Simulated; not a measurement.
# B interstitial in MgO: how the atoms around it move

A B interstitial in MgO, a crystal with space group Fm3̄m: charge state +2, in a supercell of 55 atoms whose total spin moment was set to 1 μB. The atoms were relaxed with r²SCAN.

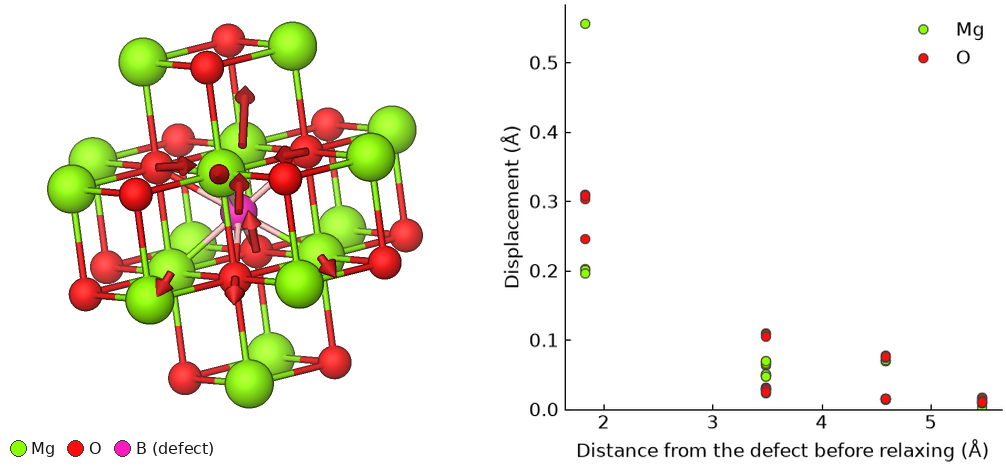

Left: the surroundings of the defect before relaxing, with arrows 3 times as long as the displacements. Right: how far each other atom moves.

The nearest neighbours of the B atom are four O and four Mg. Some of them move toward it and others away: O from 1.82 Å to 1.48–2.43 Å; Mg from 1.82 Å to 2.02–2.16 Å. B itself leaves the site's centre by 0.36 Å. The largest displacement of another atom is 0.56 Å; beyond 4.5 Å, half the shortest distance between a defect and its periodic image, no atom moves by more than 0.08 Å.

Measured cost: 6.9 min on 4 threads of Arm Neoverse V1, shared host (relaxation of atoms, r2SCAN, spin-polarised, Mg27BO27, 55 atoms, charge +2, k-mesh 1×1×1, cutoff 500 eV).
